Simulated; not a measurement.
# Neighbours in CaMn₂P₂, shell by shell

CaMn₂P₂, trigonal, space group P3̄m1 (No. 164), with a = 3.689 Å and c = 6.591 Å. Cell and atoms were relaxed with PBEsol with D3(BJ) dispersion.

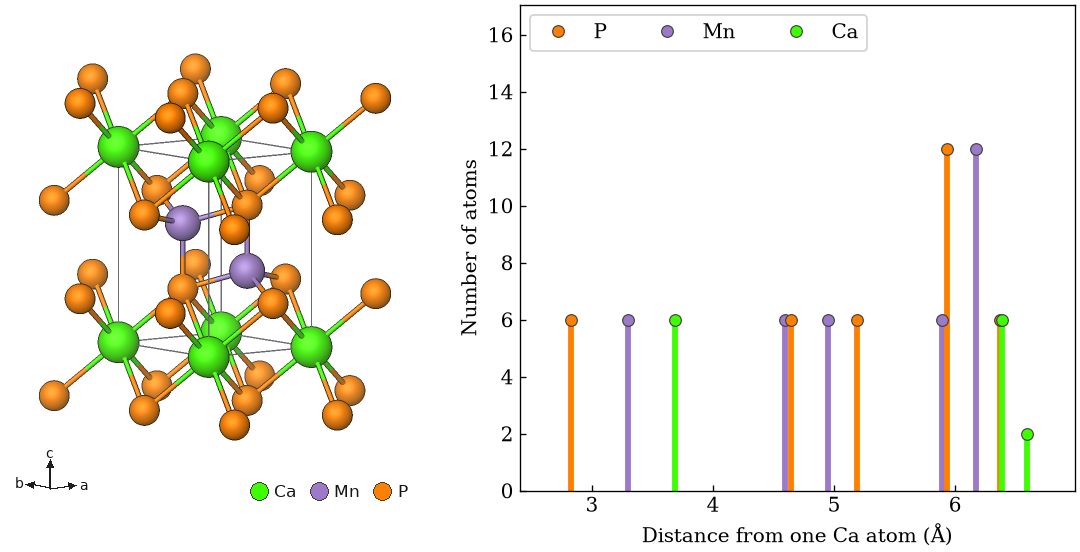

Counting outward from one Ca, the atoms come in shells: 6 P at 2.82 Å, 6 Mn at 3.30 Å, 6 Ca at 3.69 Å and 6 Mn at 4.60 Å. A pair distribution function has its peaks at these distances, each broadened by the atoms' motion. The nearest other Ca atoms lie 3.69 Å away, 1.31 times as far as the first shell.

| distance (Å) | element | atoms |
| --- | --- | --- |
| 2.825 | P | 6 |
| 3.298 | Mn | 6 |
| 3.689 | Ca | 6 |
| 4.595 | Mn | 6 |
| 4.646 | P | 6 |
| 4.948 | Mn | 6 |
| 5.192 | P | 6 |
| 5.893 | Mn | 6 |
| 5.932 | P | 12 |
| 6.172 | Mn | 12 |
| 6.369 | P | 6 |
| 6.389 | Ca | 6 |
| 6.591 | Ca | 2 |

Run time: 79 s on 4 threads of Arm Neoverse V2, shared host (cell relaxation, PBEsol+D3(BJ), spin-polarised, CaMn2P2, 5 atoms, k-mesh 15×15×8, cutoff 420 eV).
